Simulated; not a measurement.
# ZrPbO3: a test of stability by relaxation

The task, for ZrPbO3: break the symmetry and see whether a relaxation comes back.

Method: DFT PBEsol, scalar-relativistic, plane waves, PAW.

1 further run of the same task is left out (set aside as unsound or not needed).

### 1 The system as given

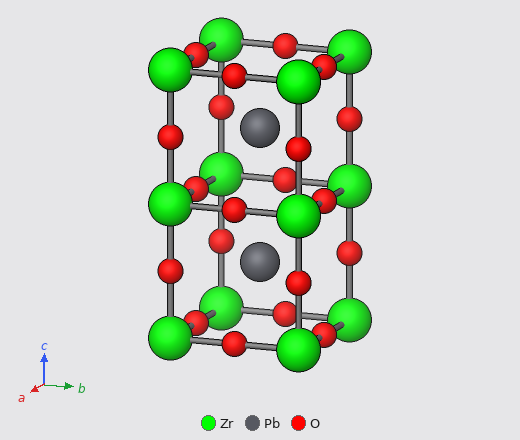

The starting structure, seen slightly off an axis (zirconium green, lead dark grey, oxygen red). 1×1×2 cells are drawn. Atoms on the faces are drawn again on the opposite ones.

Structure file:

```cif
data_structure
_symmetry_space_group_name_H-M 'Pm-3m'
_symmetry_Int_Tables_number 221
_cell_length_a 4.1413
_cell_length_b 4.1413
_cell_length_c 4.1413
_cell_angle_alpha 90.000
_cell_angle_beta 90.000
_cell_angle_gamma 90.000
_cell_volume 71.02
loop_
_atom_site_label
_atom_site_type_symbol
_atom_site_symmetry_multiplicity
_atom_site_Wyckoff_symbol
_atom_site_fract_x
_atom_site_fract_y
_atom_site_fract_z
_atom_site_occupancy
Zr1 Zr 1 a 0.00000 0.00000 0.00000 1
Pb1 Pb 1 b 0.50000 0.50000 0.50000 1
O1 O 3 d 0.50000 0.00000 0.00000 1
```

It goes back to an entry of the Materials Project, which need not be the stable form.

This cell was relaxed beforehand with the same method: volume 14.20 Å³/atom, gap on the mesh 2.34 eV.

### 2 The reference: the undisturbed cell on the scan's mesh

The input, input.yaml:

```yaml
crystal:
  lattice:
    - [4.1412871263, 0.0, 0.0]
    - [0.0, 4.1412871263, 0.0]
    - [0.0, 0.0, 4.1412871263]
  atoms:
    - { symbol: Zr, position: [0.0, 0.0, 0.0] }
    - { symbol: Pb, position: [0.5, 0.5, 0.5] }
    - { symbol: O, position: [0.5, 0.0, 0.0] }
    - { symbol: O, position: [0.0, 0.0, 0.5] }
    - { symbol: O, position: [0.0, 0.5, 0.0] }
basis:
  ecutwfc: 420
kpoints:
  mp_grid: { grid: [6, 6, 6] }
hamiltonian:
  xc: pbesol
scf:
  occupations: { method: gaussian, width: 0.05 }
output:
  forces: true
  stress: true
  eigenvalues: true
```

Command:

```bash
$ dft run input.yaml --threads 1 --pin off --max-ram 2560MiB --backend cpu --events-out ev --progress --plain --runs-dir out
```

What it wrote (excerpt; [...] marks lines left out):

```text
Warning: RAYON_NUM_THREADS=1 ignored (pool sized by the plan → 1); use --threads N
[...]
Pseudopotentials: kind: paw
Pseudopotential: Zr, paw, valence charge 12, recommended cutoff 420 eV (normal), Zr.paw
Pseudopotential: Pb, paw, valence charge 14, recommended cutoff 420 eV (normal), Pb.paw
Pseudopotential: O, paw, valence charge 6, recommended cutoff 420 eV (normal), O.paw
Functional definition: PBEsol
[...]
Crystal: 5 atoms, lattice volume = 71.024 Å³
Basis set: ecut = 420 eV, 1357 PW (Γ), exchange–correlation on 60×60×60 points (8 copies of the dense FFT grid, shifted against one another)
Bands: 27, of which v1, the nominal top of the filled ones, is band 22 counted from 1 (21 counted from 0)
[...]
SCF converged after 6 iterations
Free energy (F): -17570.812556 eV
[...]
E sigma→0 (E₀):  -17570.812556 eV
Fermi energy:    10.778445 eV
[...]
--- Forces (eV/Å), atoms counted from 1 ---
  atom   1  Zr    -0.00000000     0.00000000     0.00000000
  atom   2  Pb    -0.00000000     0.00000000    -0.00000000
  atom   3  O     -0.00000000    -0.00000000    -0.00000000
  atom   4  O      0.00000000     0.00000000     0.00000000
  atom   5  O      0.00000000     0.00000000     0.00000000
[...]
--- Stress (GPa, compression-positive) ---
       -0.004575       0.000000       0.000000
        0.000000      -0.004575       0.000000
       -0.000000      -0.000000      -0.004575
  P = ⅓ Tr σ = -0.0046 GPa (-0.046 kbar)
--- Band table (eV; the first three rows and the last of 20) ---
[... band rows left out ...]
[...]
```

Wall time 2.1 s (1 thread of Arm Neoverse V2, shared host); peak memory 0.35 GiB.

Reference values: F = -17570.8126 eV; pressure 0.00 GPa; largest force 0.000 eV/Å; gap on the mesh 2.34 eV.

### 3 Breaking the symmetry

All atoms moved at random, sigma 0.4 Å a component, cell strained at random, sigma 0.1. Displacements in the unstrained cell, with the mean shift removed:

| atom | ux (Å) | uy (Å) | uz (Å) |
| --- | --- | --- | --- |
| Zr1 | -0.322 | -0.042 | 0.030 |
| Pb2 | -0.023 | -0.712 | 0.547 |
| O3 | 0.331 | 0.339 | 0.118 |
| O4 | -0.342 | 0.597 | -0.091 |
| O5 | 0.356 | -0.182 | -0.603 |

Strain (xx, yy, zz, yz, xz, xy; engineering shear): (0.0928, 0.0576, -0.1742, 0.0094, -0.0924, -0.0331).

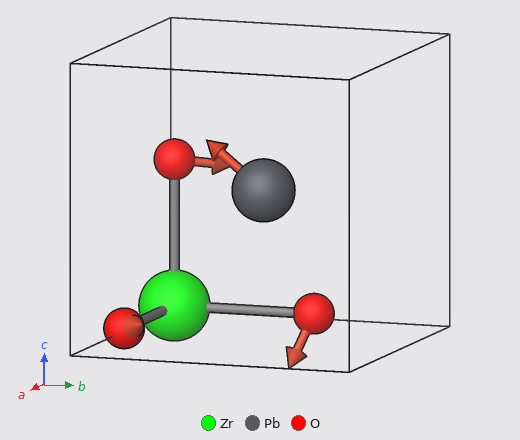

The displacements as arrows, enlarged. Each atom of the cell is drawn once.

### 4 Single point of the disturbed structure

The input, input.yaml:

```yaml
crystal:
  lattice:
    - [4.5256882704, -0.0686216403, -0.1912930218]
    - [-0.0686216403, 4.3796459321, 0.0194544799]
    - [-0.1912930218, 0.0194544799, 3.4200399417]
  atoms:
    - { symbol: Zr, position: [-0.0776397345, -0.0101441037, 0.0072411507] }
    - { symbol: Pb, position: [0.494497165, 0.3281506166, 0.6320775955] }
    - { symbol: O, position: [0.5798864723, 0.0817820856, 0.0284462265] }
    - { symbol: O, position: [-0.0826899935, 0.1442446675, 0.4779258273] }
    - { symbol: O, position: [0.0859460906, 0.455966734, -0.1456908] }
basis:
  ecutwfc: 420
kpoints:
  mp_grid: { grid: [6, 6, 6] }
hamiltonian:
  xc: pbesol
scf:
  occupations: { method: gaussian, width: 0.05 }
output:
  forces: true
  stress: true
  eigenvalues: true
  write_density: true
  write_potential: true
  elf: true
  volumetric_format: npy
```

Command:

```bash
$ dft run input.yaml --threads 1 --pin off --max-ram 2560MiB --backend cpu --events-out ev --progress --plain --runs-dir out
```

What it wrote (excerpt; [...] marks lines left out):

```text
Warning: RAYON_NUM_THREADS=1 ignored (pool sized by the plan → 1); use --threads N
[...]
[... 5 set-up lines as earlier in the session ...]
[...]
Crystal: 5 atoms, lattice volume = 67.611 Å³
[...]
  atom   2  Pb    -4.87757725    13.28553079   -11.29162734
  atom   3  O    -13.34397989    -6.67501844     8.17346129
  atom   4  O      2.06127176    -1.27605057     2.12798539
  atom   5  O     -0.66612787     4.04928746     4.36622416
[...]
--- Stress (GPa, compression-positive) ---
       88.287380     -23.857547      15.774421
      -23.857546      40.721881     -10.063429
       15.774420     -10.063431     105.046262
  P = ⅓ Tr σ = 78.0185 GPa (780.185 kbar)
--- Band table (eV; the first three rows and the last of 112) ---
[... band rows left out ...]
[...]
```

Run time: 27 s. Hardware: 1 thread of Arm Neoverse V2, shared host; peak memory 0.43 GiB.

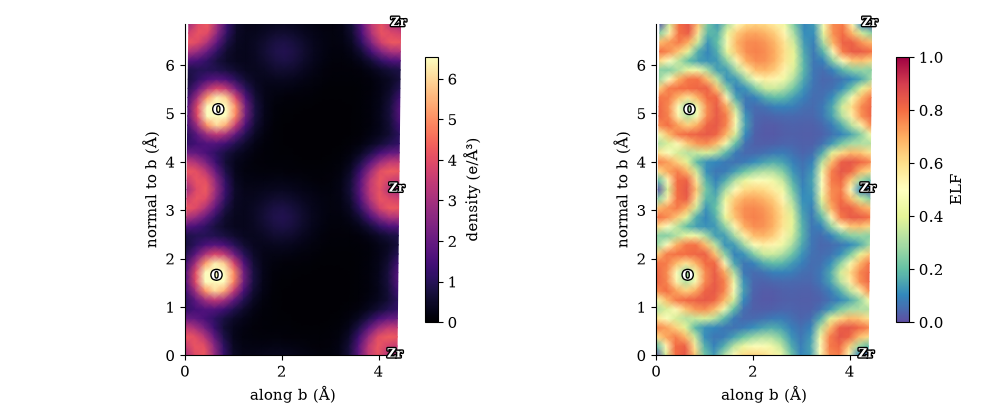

Density (left) and ELF (right) in a lattice plane of the grid's cell (edges 4.38 and 3.43 Å, at 0.917 of the third edge), which holds Zr and O. Only atoms in the plane are labelled; the density scale stops at 6.54 e/Å³. Both are smooth fields of the valence electrons: close to the nuclei they are not physical.

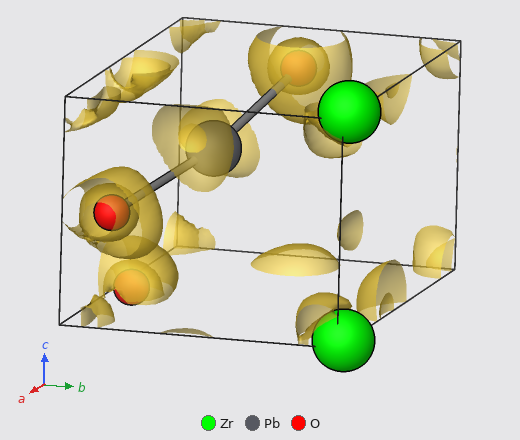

Surface of ELF = 0.77, drawn in one cell.

Outside the cores ELF peaks at 0.85 beside O, off the lines to its neighbours, 0.7 Å from O; 0.83 in the shell around O, 0.6 Å from O; 0.70 beside Pb, off the lines to its neighbours, 1.4 Å from Pb.

(Continued in part 2 of 3.)
